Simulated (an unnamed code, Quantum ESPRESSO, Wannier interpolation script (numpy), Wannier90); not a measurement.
# Spin Hall response of HfRu

Aim: the intrinsic spin Hall conductivity of HfRu and its change with filling.

Main program and level: unnamed code; PBE, plane waves, spinors with spin–orbit coupling; Wannier interpolation.

**1. Set-up**

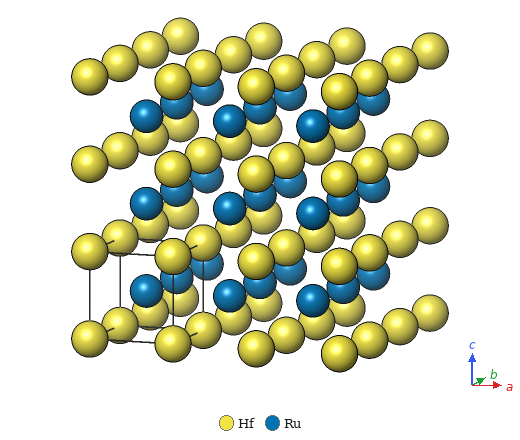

The starting structure, seen slightly off an axis (hafnium yellow, ruthenium blue). 3×3×3 cells are drawn. Some periodic images of atoms are drawn too.

The cell is taken from the Crystallography Open Database. 

**2. Self-consistent run**

Without spin–orbit coupling the spin Hall conductivity of a non-magnetic crystal vanishes, so the run uses two-component states. It also sets the energy scale for the windows of the Wannier step. A path through the zone is solved too, as a test for the model.

The input, input.yaml:

```yaml
crystal:
  lattice:
    - [3.233, 0.0, 0.0]
    - [0.0, 3.233, 0.0]
    - [0.0, 0.0, 3.233]
  atoms:
    - { symbol: Hf, position: [0.0, 0.0, 0.0] }
    - { symbol: Ru, position: [0.5, 0.5, 0.5] }
kpoints:
  mp_grid: { grid: [7, 7, 7] }
  band_path:
    path:
      - [0.0, 0.0, 0.0]
      - [0.0, 0.5, 0.0]
      - [0.5, 0.5, 0.0]
      - [0.0, 0.0, 0.0]
      - [0.5, 0.5, 0.5]
      - [0.0, 0.5, 0.0]
    npoints: 15
scf:
  occupations: { method: fermi_dirac, width: 0.05 }
  n_extra_bands: 26
  max_iter: 120
hamiltonian:
  xc: pbe
  pseudopotentials: { kind: nc_fr }
magnetization:
  noncollinear: true
  spin_orbit: true
basis:
  ecutwfc: 910.0
output:
  write_bands: true
  eigenvalues: true
checkpoint:
  write: ck
```

The run is started by

```sh
$ dft run input.yaml --threads 2 --pin off --max-ram 6144MiB --backend cpu --events-out ev --progress --plain --runs-dir out
```

Numbers of over 12 decimals in the logs are rounded to 6 here.

What it wrote:

```text
Warning: basis.ecutwfc = 910 eV is below the records' recommended 1142.878222 eV, and the density's cutoff is lower with it unless basis.ecutrho_ratio is high enough to keep the records' density cutoff: compare with a run at a higher cutoff
scf.n_extra_bands = 26 over 28 filled bands (N_el = 28.0): the run solves 54 bands
Engine: dft, aarch64-unknown-linux-gnu
Pseudopotentials: kind: nc_fr
Pseudopotential: Hf, nc_fr, valence charge 12, recommended cutoff 789.130201 eV (normal), Hf.nc_fr.paw (PseudoDojo's, or run here from an input of PseudoDojo's: the run reads no file of this project's for it)
Pseudopotential: Ru, nc_fr, valence charge 16, recommended cutoff 1142.878222 eV (normal), Ru.nc_fr.paw (PseudoDojo's, or run here from an input of PseudoDojo's: the run reads no file of this project's for it)
Functional definition: PBE
  parameter kappa = 0.804
  parameter beta = 0.066725
  exchange = pbe_x(kappa = kappa, mu = beta*pi^2/3)
  correlation = pbe_c(beta = beta)
non-collinear run that drives no moment, with spin-orbit: no starting moment large enough to seed its density (crystal.atoms[].spin), no starting occupations that ask for one, no magnetisation constraint and no magnetic field, so the semilocal B_xc is pinned to zero
Crystal: 2 atoms, lattice volume = 33.792 Å³
Basis set: ecut = 910 eV, 2103 PW (Γ)
Bands: 54, of which v1, the nominal top of the filled ones, is band 28 counted from 1 (27 counted from 0)
Symmetry: 48 space group operations + 48 with time reversal
Magnetic group: BNS 221.93 (UNI 1595), of the structure as read, at distance tolerance 3.2e-5 Å
k-points: 20 of 343
Projection manifold: j_resolved (fully-relativistic pseudo-atomic orbitals)
Non-local potential: Hf, projectors of the file, l = 0: 2, l = 1: 4, l = 2: 4, l = 3: 4
Non-local potential: Ru, projectors of the file, l = 0: 2, l = 1: 4, l = 2: 4
Initial density: superposition of atomic densities (chi_scale 0.1, normalization cell, long waves kept (reshape's long-wave potential 0.00 eV rms))
Initial wavefunctions: pseudopotential atomic-orbital guess
Functional: x = pbe(κ = 0.804, μ = 0.219515), c = pbe(β = 0.066725)
SCF iter   1: F=—  HF=-4294.511417 eV  |F-HF|=—  |Δ(HF+E_count)|=         —  Δρ=2.40e-1  dr2=3.07e1  dr2_m=0.00e0 (ungated)  ethr=3.10e-3  |M|=0.00e0 ∫|m|=0.00e0 μB  |m|>n=0.0e0 m-floor=0.0e0 τ_xc=0.0e0  β_m=0.30  ⟨swp⟩=7.3  Hψ=2976  notcnv=0  defer=232
preconditioner: auto → none  [insulator: Δε(μ)=0.118 eV  Ē_g=12.438 eV  σ=0.050 eV  W_gap=0.53  n_scr=6 (ndim 8)  ℏωp=22.1 eV  f_vac=0.000  D(μ)=1.24/eV (n_scr^D=6)  ε∞_Penn≈4.2]
SCF iter   2: F=—  HF=-4294.786370 eV  |F-HF|=—  |Δ(HF+E_count)|=   2.75e-1  Δρ=2.07e-1  dr2=2.53e1  dr2_m=0.00e0 (ungated)  ethr=3.10e-3  |M|=0.00e0 ∫|m|=0.00e0 μB  |m|>n=0.0e0 m-floor=0.0e0 τ_xc=0.0e0  β_m=0.23  ⟨swp⟩=4.1  Hψ=1135  notcnv=0  defer=370
SCF iter   3: F=—  HF=-4290.546403 eV  |F-HF|=—  |Δ(HF+E_count)|=    4.24e0  Δρ=4.15e-2  dr2=5.26e-1  dr2_m=0.00e0 (ungated)  ethr=3.10e-3  |M|=0.00e0 ∫|m|=0.00e0 μB  |m|>n=0.0e0 m-floor=0.0e0 τ_xc=0.0e0  β_m=0.37  ⟨swp⟩=2.9  Hψ=1028  notcnv=0  defer=370
SCF iter   4: F=—  HF=-4290.444680 eV  |F-HF|=—  |Δ(HF+E_count)|=   1.02e-1  Δρ=2.65e-2  dr2=1.89e-1  dr2_m=0.00e0 (ungated)  ethr=1.88e-3  |M|=0.00e0 ∫|m|=0.00e0 μB  |m|>n=0.0e0 m-floor=0.0e0 τ_xc=0.0e0  β_m=0.41  ⟨swp⟩=2.2  Hψ=704  notcnv=0  defer=362
SCF iter   5: F=—  HF=-4290.464142 eV  |F-HF|=—  |Δ(HF+E_count)|=   1.95e-2  Δρ=1.87e-2  dr2=2.45e-1  dr2_m=0.00e0 (ungated)  ethr=6.75e-4  |M|=0.00e0 ∫|m|=0.00e0 μB  |m|>n=0.0e0 m-floor=0.0e0 τ_xc=0.0e0  β_m=0.62  ⟨swp⟩=3.0  Hψ=560  notcnv=0  defer=362
SCF iter   6: F=—  HF=-4290.439468 eV  |F-HF|=—  |Δ(HF+E_count)|=   2.47e-2  Δρ=1.13e-2  dr2=8.25e-2  dr2_m=0.00e0 (ungated)  ethr=6.75e-4  |M|=0.00e0 ∫|m|=0.00e0 μB  |m|>n=0.0e0 m-floor=0.0e0 τ_xc=0.0e0  β_m=0.81  ⟨swp⟩=1.0  Hψ=359  notcnv=0  defer=362
SCF iter   7: F=—  HF=-4290.423537 eV  |F-HF|=—  |Δ(HF+E_count)|=   1.59e-2  Δρ=2.20e-3  dr2=2.65e-3  dr2_m=0.00e0 (ungated)  ethr=2.95e-4  |M|=0.00e0 ∫|m|=0.00e0 μB  |m|>n=0.0e0 m-floor=0.0e0 τ_xc=0.0e0  β_m=0.88  ⟨swp⟩=2.2  Hψ=497  notcnv=0  defer=362
SCF iter   8: F=—  HF=-4290.423041 eV  |F-HF|=—  |Δ(HF+E_count)|=   4.96e-4  Δρ=4.57e-4  dr2=1.36e-4  dr2_m=0.00e0 (ungated)  ethr=9.45e-6  |M|=0.00e0 ∫|m|=0.00e0 μB  |m|>n=0.0e0 m-floor=0.0e0 τ_xc=0.0e0  β_m=0.91  ⟨swp⟩=1.9  Hψ=477  notcnv=0  defer=362
SCF iter   9: F=—  HF=-4290.423011 eV  |F-HF|=—  |Δ(HF+E_count)|=   3.00e-5  Δρ=2.94e-5  dr2=1.35e-7  dr2_m=0.00e0 (ungated)  ethr=4.86e-7  |M|=0.00e0 ∫|m|=0.00e0 μB  |m|>n=0.0e0 m-floor=0.0e0 τ_xc=0.0e0  β_m=0.92  ⟨swp⟩=2.4  Hψ=546  notcnv=0  defer=362
SCF iter  10: F=—  HF=-4290.423186 eV  |F-HF|=—  |Δ(HF+E_count)|=   1.75e-4  Δρ=6.38e-6  dr2=2.12e-8  dr2_m=0.00e0 (ungated)  ethr=3.57e-10  |M|=0.00e0 ∫|m|=0.00e0 μB  |m|>n=0.0e0 m-floor=0.0e0 τ_xc=0.0e0  β_m=0.91  ⟨swp⟩=13.5  Hψ=3594  notcnv=0
SCF iter  11: F=-4290.423186 eV  HF=-4290.423186 eV  |F-HF|=4.99e-10  |Δ(HF+E_count)|=   2.42e-9  Δρ=1.29e-6  dr2=5.91e-10  dr2_m=0.00e0 (ungated)  ethr=7.58e-11  |M|=0.00e0 ∫|m|=0.00e0 μB  |m|>n=0.0e0 m-floor=0.0e0 τ_xc=0.0e0  ⟨swp⟩=1.2  Hψ=1012  notcnv=0
SCF 1 converged in 11 iterations: F = -4290.423186 eV  dr2 = 5.91e-10
NSCF: frozen V_eff on 76 k-points
SCF converged after 11 iterations
Magnetization: |M| = 0.0000 μB,  M = (+0.0000, +0.0000, +0.0000) μB
Absolute magnetization: 0.0000 μB (∫|m|)
  site 0: m = (+0.0000, +0.0000, +0.0000) μB, |m| = 0.0000 μB  (R = 1.15 Å)
  site 1: m = (+0.0000, +0.0000, +0.0000) μB, |m| = 0.0000 μB  (R = 1.15 Å)
Free energy (F): -4290.423186 eV
Harris-Foulkes:  -4290.423186 eV  (|F-HF|=4.99e-10)
Internal energy: -4290.419264 eV  (E = F + TS)
E sigma→0 (E₀):  -4290.421225 eV
Entropy (-TS):   -0.003921 eV (-1.961 meV/atom)
Fermi energy:    19.380477 eV
--- Per-component energies (eV) ---
  E_band       = -204.402470
  E_kinetic    = 1286.166354
  E_local      = -2440.769167  (includes V_loc(G=0)·N_el)
  E_nonlocal   = 283.132129
  E_hartree    = 649.495386
  E_xc         = -855.219856
  E_vxc        = -631.921636  (∫ρ·V_xc dr)
  E_ewald      = -3213.224110
  E_smearing   = -0.003921  (= −TS)
  E_closure    = 0.000000  (closes the sum)
  Σ components = -4290.423186   (vs F -4290.423186, Δ=0.00e0)
--- Band table (eV; the first three rows and the last of 20) ---
  k-point 0: bands = [... 24 lower, 17.6551, 17.6551, 17.8789, 17.8789, 21.4771, 21.4771, 21.4771, 21.4771, ... 22 higher]
  k-point 1: bands = [... 24 lower, 17.6927, 17.6927, 17.9167, 17.9167, 20.9907, 20.9907, 21.6199, 21.6199, ... 22 higher]
  k-point 2: bands = [... 24 lower, 17.6837, 17.6837, 18.1588, 18.1588, 19.8360, 19.8360, 21.5637, 21.5637, ... 22 higher]
  k-point 19: bands = [... 24 lower, 17.4917, 17.4917, 17.4959, 17.4959, 19.7355, 19.7355, 19.7581, 19.7581, ... 22 higher]
```

The job ended after 28 s (2 threads of Arm Neoverse V2, shared host; peak memory 0.62 GiB).

In the SCF lines HF is the Harris–Foulkes energy and dr2 the Hartree energy of the density residual, in eV; the loop may stop once dr2 is under the threshold and the program's other checks hold. Hψ counts applications of the Hamiltonian.

This step gave:

```yaml
fermi_energy: 19.38 eV
```

The run, held to time reversal, converged; its Fermi energy lies at 19.38 eV on this program's zero.

The cutoff lies under the one recommended for these potentials, to save time; total energies need not be converged at it.

**3. Overlaps and projections**

The dense sums are done on a tight-binding model made from this coarse mesh. The frozen window covers the Fermi energy, where the model has to be best; the outer window reaches high to give the trial orbitals states to project on.

Trial orbitals: Hf 6s, Hf 6p, Hf 5d, Ru 5s, Ru 5p and Ru 4d (36 spinor functions). The windows are counted from the Fermi energy of the run before: outer to 37.8 eV above it, frozen to 3.0 eV.

input.yaml, the sections that differ from step 2:

```yaml
kpoints:
  mp_grid: { grid: [7, 7, 7] }
checkpoint:
  read: ck
  post_process_only: true
output:
  wannier:
    kmesh: [4, 4, 4]
    projections:
      - { species: Hf, l: s, shell: 6 }
      - { species: Hf, l: p, shell: 6 }
      - { species: Hf, l: d, shell: 5 }
      - { species: Ru, l: s, shell: 5 }
      - { species: Ru, l: p, shell: 5 }
      - { species: Ru, l: d, shell: 4 }
    seedname: w
    disentanglement: { window: [11.35, 57.16], frozen_window: [11.35, 22.38] }
# crystal, scf, hamiltonian, magnetization, basis: as in step 2
```

What it wrote:

```text
[...]
Hf: the file doesn't list 6p, so it is added from the neutral free atom
Ru: the file doesn't list 5p, so it is added from the neutral free atom
[...]
Crystal: 2 atoms, lattice volume = 33.792 Å³
Basis set: ecut = 910 eV, 2103 PW (Γ)
Bands: 54, of which v1, the nominal top of the filled ones, is band 28 counted from 1 (27 counted from 0)
Symmetry: 48 space group operations + 48 with time reversal
[...]
k-points: 20 of 343
Projection manifold: j_resolved (fully-relativistic pseudo-atomic orbitals)
[...]
Stability of the state it starts from, as read at its close in the noncollinear treatment: not read negative (Ritz values of 1 − χ₀K, real part plus size of imaginary part, from 0.87 to 1.2, by its mixing steps under the symmetry group of the SCF that read it)
[...]
NSCF: frozen V_eff on 20 k-points
SCF 1: post-processed at a frozen density
[...]
WARN: eigensolver did not converge (k=6): 2 band(s) unlocked after 20 sweeps at ethr=1.83e-12 eV (storage-precision floor; scheduled 1.00e-12 eV) (lowest unlocked band 52, counted from 0; max residual 3.08e-2 eV among the unlocked bands, 3.08e-2 eV over every band; other slots of this pass that fall short are told together in one closing line; warning suppressed until the next SCF loop or pass starts)
WARN: eigensolver did not converge in 3 slots of this pass, the one above among them; of largest residual over every band (k=6): 2 band(s) unlocked (lowest unlocked band 52, counted from 0; max residual 3.08e-2 eV among the unlocked bands, 3.08e-2 eV over every band); of lowest unlocked band (k=6): band 52
the Wannier pass solved 12 of the 64 points of its mesh, and has the states at the others by symmetry: states obtained by the crystal's operations at points that were solved too leave a residual of 6.00e-13 eV (read by the count's bands and the next), within 5.56e-6 eV
[...]
post-processed at a frozen density (a non-self-consistent diagonalisation pass)
Frozen density: held to its close (this run's Kohn–Sham map moves it by 0.990 times the closing residual that it is held to, a close tighter than 2.5e-8 e/Å³ being held as that figure; up to 4 times is held)
Magnetization: |M| = 0.0000 μB,  M = (+0.0000, +0.0000, +0.0000) μB
Absolute magnetization: 0.0000 μB (∫|m|)
  site 0: m = (+0.0000, +0.0000, +0.0000) μB, |m| = 0.0000 μB  (R = 1.15 Å)
  site 1: m = (+0.0000, +0.0000, +0.0000) μB, |m| = 0.0000 μB  (R = 1.15 Å)
Free energy (F): -4290.423186 eV
[...]
Internal energy: -4290.419264 eV  (E = F + TS)
E sigma→0 (E₀):  -4290.421225 eV
Entropy (-TS):   -0.003921 eV (-1.961 meV/atom)
Fermi energy:    19.380477 eV
[...]
--- Band table (eV; the first three rows and the last of 20) ---
  k-point 0: bands = [... 24 lower, 17.6551, 17.6551, 17.8789, 17.8789, 21.4771, 21.4771, 21.4771, 21.4771, ... 22 higher]
  k-point 1: bands = [... 24 lower, 17.6927, 17.6927, 17.9167, 17.9167, 20.9907, 20.9907, 21.6199, 21.6199, ... 22 higher]
  k-point 2: bands = [... 24 lower, 17.6837, 17.6837, 18.1588, 18.1588, 19.8360, 19.8360, 21.5637, 21.5637, ... 22 higher]
  k-point 19: bands = [... 24 lower, 17.4917, 17.4917, 17.4959, 17.4959, 19.7355, 19.7355, 19.7581, 19.7581, ... 22 higher]
```

Elapsed: 65 s, on 2 threads; peak memory 0.94 GiB.

The run warns that some states missed the solver's threshold; the test on the path below shows whether that reached the model.

The run wrote the overlaps, projections and energies for the next step.

**4. Berry-phase sums**

Now the model is summed over the zone. Several meshes show the convergence; the finer ones use the symmetry of the state to skip equivalent points.

A script picks the subspace from the projections, lowers the spread by a short descent, and takes spin and orbital operators from the orthonormalised projections. Pairs of states closer than 0.02 eV are damped in the spin and orbital sums (the key broadening serves the optics alone). Meshes are rounded to multiples of the Wannier mesh, and the results are averaged over the point group, which imposes its zeros and equalities. The tops of the windows are set anew from the energies on the Wannier mesh. The key l_leaves_out drops the listed p shells from the orbital operator. 

The input, berry.in:

```
seed = w
model = projections
fermi_energy = 19.38048
temperature = 300
threads = 2
electrons = 12
meshes = 24 24 24  52 52 52  76 76 76
reduce_mesh = true
outer_window = 11.35 55.66
frozen_window = 11.35 22.38
subspace_iterations = 15
spread_steps = 150
start = atomic
l_leaves_out = 2 5  # p shells of the metals
broadening = 0.05
bands_file = bands.tsv
path = 0 0 0  0 0.5 0  0.5 0.5 0  0 0 0  0.5 0.5 0.5  0 0.5 0
check_window = 1.5
```

The run is started by

```sh
$ python berry.py berry.in
```

What it wrote:

```text
Wannier interpolation of Berry-phase quantities

 bands 88, functions 36, k-points 64 (4 4 4), neighbours 6
 states in the outer window: 60 to 70; frozen: 16 to 20
 subspace: Omega_I = 34.6891 A^2 after 15 iterations; least singular value of the projections 2.94e-02; spread descent 45 steps; share on the trial orbitals 0.9863
 total spread 55.9769 A^2
   n      centre (A)                     spread (A^2)
   1    0.0000   -0.0002    0.0000     1.7868
   2   -0.0001    0.0002    0.0000     1.7868
   3    0.0000    0.0000   -0.0001     2.4470
   4    0.0000    0.0000   -0.0001     2.4470
   5   -0.0001    0.0000    0.0000     2.4481
   6    0.0002    0.0000    0.0000     2.4481
[...]
sums are averaged over 96 operations of the point group (48 with time reversal)
 Fermi level of the model for 12 electrons at 300 K: 19.3703 eV (-10 meV from the typed one)

 bands on the path within 1.5 eV of the Fermi level: miss against the run's own, r.m.s. 34.2 meV, largest 164 meV (634 levels)
 model ready after 9 s

 anomalous Hall conductivity at the Fermi level (S/cm)
   mesh            T = 0: yz          zx          xy    |  T: yz          zx          xy       seconds   points summed
   24   24   24          0.0         0.0         0.0  |         0.0         0.0         0.0      16.3     13824
   52   52   52          0.0         0.0         0.0  |         0.0         0.0         0.0       6.5      5376
   76   76   76          0.0         0.0         0.0  |         0.0         0.0         0.0      16.8     14080
 mesh 24 24 24: spin Hall z:xy x:yz y:zx     148.2     148.2     148.2; orbital    2861.6    2861.6    2861.6; Nernst   0.000   0.000   0.000
 mesh 52 52 52: spin Hall z:xy x:yz y:zx     143.5     143.5     143.5; orbital    2897.1    2897.1    2897.1; Nernst   0.000   0.000   0.000
 mesh 76 76 76: spin Hall z:xy x:yz y:zx     149.6     149.6     149.6; orbital    2864.3    2864.3    2864.3; Nernst   0.000   0.000   0.000
 largest part removed by the averaging on the shifted mesh 24 24 24 (noise of model and mesh): ahc 0, shc 5, ohc 55

 at the Fermi level, T = 300 K: states below 12.000, density of states 0.356 /eV a cell
[...]
plasma energies xx yy zz (eV):    4.146    4.146    4.146
[...]
spin Hall conductivity ((hbar/e) S/cm); rows current, columns field
   x         0.0        0.0        0.0
             0.0        0.0      149.6
             0.0     -149.6        0.0
   y         0.0        0.0     -149.6
             0.0        0.0        0.0
           149.6        0.0        0.0
   z         0.0      149.6        0.0
          -149.6        0.0        0.0
             0.0        0.0        0.0
 orbital (atom-centred) Hall conductivity ((hbar/e) S/cm); rows current, columns field
   x         0.0        0.0        0.0
             0.0        0.0     2864.3
             0.0    -2864.3        0.0
   y         0.0        0.0    -2864.3
             0.0        0.0        0.0
          2864.3        0.0        0.0
   z         0.0     2864.3        0.0
         -2864.3        0.0        0.0
             0.0        0.0        0.0
[...]
done after 49 s
```

The job ended after 49 s (2 threads; peak memory 0.32 GiB).

The model follows the run's bands within 1.5 eV of the Fermi energy to 34 meV r.m.s. and 164 meV at worst, inside the 50 and 400 meV that were set as limits.

Wannier model against the run's bands. Electronic bands along the path, in eV, zero at the Fermi level of the self-consistent run; # counts the bands kept:

```tsv
point	#9	#10	#11	#12	#13	#14	#15	#16
Γ	-1.73	-1.73	-1.50	-1.50	2.10	2.10	2.10	2.10
X	-1.68	-1.68	-0.92	-0.92	-0.91	-0.91	1.17	1.17
M	0.02	0.02	0.74	0.74	0.84	0.84	1.47	1.47
Γ	-1.73	-1.73	-1.50	-1.50	2.10	2.10	2.10	2.10
R	-1.80	-1.80	-1.80	-1.80	0.10	0.10	0.10	0.10
X	-1.68	-1.68	-0.92	-0.92	-0.91	-0.91	1.17	1.17
```

The same for DFT:

```tsv
point	#9	#10	#11	#12	#13	#14	#15	#16
Γ	-1.73	-1.73	-1.50	-1.50	2.10	2.10	2.10	2.10
X	-1.68	-1.68	-0.92	-0.92	-0.91	-0.91	1.17	1.17
M	0.01	0.01	0.73	0.73	0.84	0.84	1.47	1.47
Γ	-1.73	-1.73	-1.50	-1.50	2.10	2.10	2.10	2.10
R	-1.80	-1.80	-1.80	-1.80	0.10	0.10	0.10	0.10
X	-1.68	-1.68	-0.92	-0.92	-0.91	-0.91	1.17	1.17
```

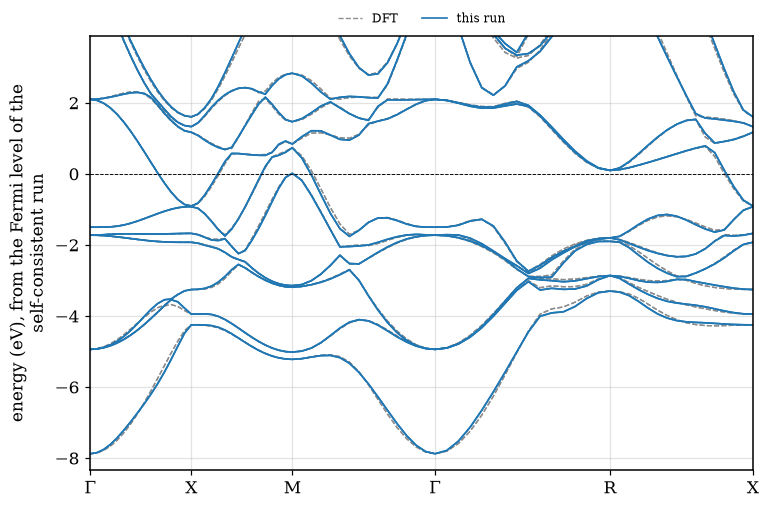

Electronic bands along the path; dashed: DFT.

On the meshes from coarse to fine the spin Hall component z:xy at 300 K reads 148, 144 and 150 (hbar/e) S/cm. The last step changes it by about 4 %.

T = 300 K, mesh [76, 76, 76]. Table of spin Hall conductivity, z:xy = x:yz = y:zx by shift of the Fermi energy, zero at the neutral filling:

```tsv
shift of the Fermi energy (eV)	spin Hall conductivity, z:xy = x:yz = y:zx ((hbar/e) S/cm)
-1.4	-5.60
-1.2	52.9
-1.0	76.2
-0.8	98.1
-0.6	109
-0.4	120
-0.2	133
0.0	150
0.2	238
0.4	436
0.6	560
0.8	512
1.0	500
1.2	642
1.4	424
```

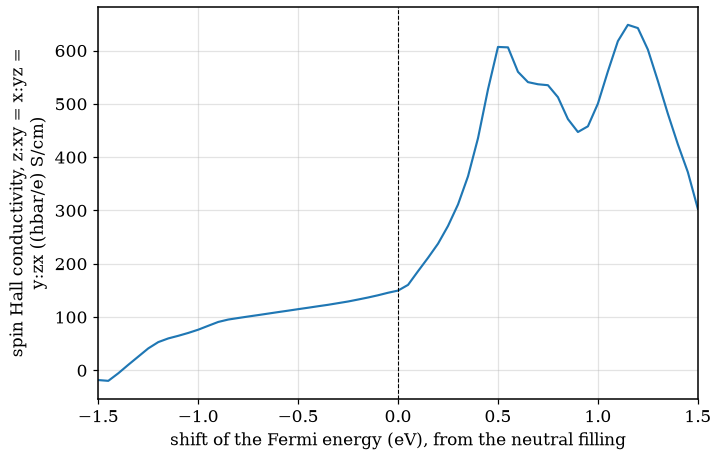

Spin Hall conductivity, z:xy = x:yz = y:zx, plotted against shift of the Fermi energy.

(Part 1 of 2 ends here.)

[Logs and program files are shortened in this print: banners, set-up blocks, solver, clock and traceback lines can be left out without a mark of their own.]

[Logs are printed without paths, hosts, clocks, repeated set-up lines and the standing remarks that a program may print on its own settings, such as how far it seeks lower states.]

[Hosts, paths, dates, database ids (printed as entryN), source tags and the programs' standing remarks are cut or masked in the printed files.]

[Where a cell is said to come from a database of computed structures, the database is the Materials Project.]

[Lattice constants of own cells that a recipe calls measured were typed without a cited source.]

[This study's Quantum ESPRESSO runs used version 7.5.]
